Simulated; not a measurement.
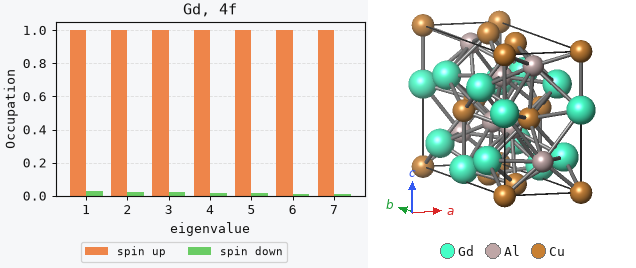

Eigenvalues of the local occupation matrix of the f shell (Löwdin-orthogonalised atomic projectors). The structure is drawn too.

System: GdAlCu, space group Amm2 (No. 38), 9 atoms in the cell.

Method: DFT PBE, scalar-relativistic, plane waves, PAW, spin-polarised, 4×4×4 k mesh.

Question: What configuration do these occupations show?

Answer: Counting eigenvalues over 0.6 as filled, Gd has 7 filled f states (f⁷), 7 up and 0 down; the eigenvalues sum to 7.1.

The run may have settled in a state above the lowest, so this need not be the ground state. The k mesh is coarse for this system. Spin-orbit coupling is left out, which matters for Gd. Open shells can settle in several states, and this one need not be the lowest.

Cost: the PBE single point behind this (9 atoms in its input) needed 20 s (wall time) on 8 threads of Arm Neoverse V2, with a peak memory of 1.2 GiB. The host was shared with other jobs. The program was a development build.
